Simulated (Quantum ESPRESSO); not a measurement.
# VClO seen along its three axes

VClO (space group Pmmn, No. 59), with a = 3.364 Å, b = 3.744 Å and c = 8.680 Å. This is the relaxed structure, by PBE in Quantum ESPRESSO.

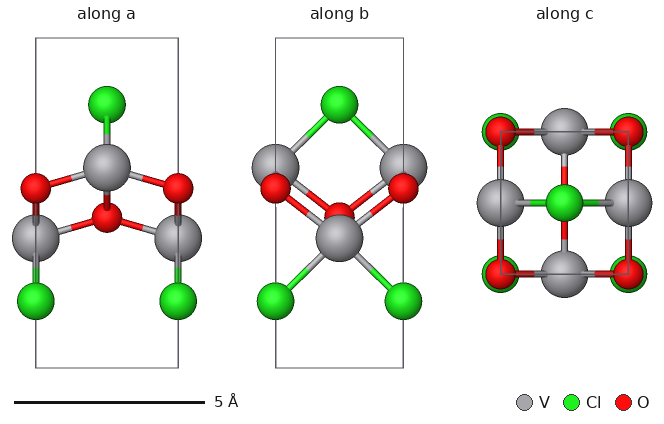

All three outlines are rectangles: b and c (3.74 by 8.68 Å) down a, a and c (3.36 by 8.68 Å) down b and a and b (3.36 by 3.74 Å) down c.

Atoms that lie behind one another merge in such a view: the 14 balls drawn show at 9 places down a, 9 places down b and 9 places down c.

Cost of the run (Quantum ESPRESSO's pw.x, cell relaxation, PBE, spin-polarised, VClO, 6 atoms, k-mesh 8×8×4, cutoff 612.3 eV): 32 min of wall time on 4 MPI ranks of Intel Xeon Platinum 8259CL at 2.50GHz (Skylake/Cascade Lake), shared host.

[This study's Quantum ESPRESSO runs used version 7.5.]
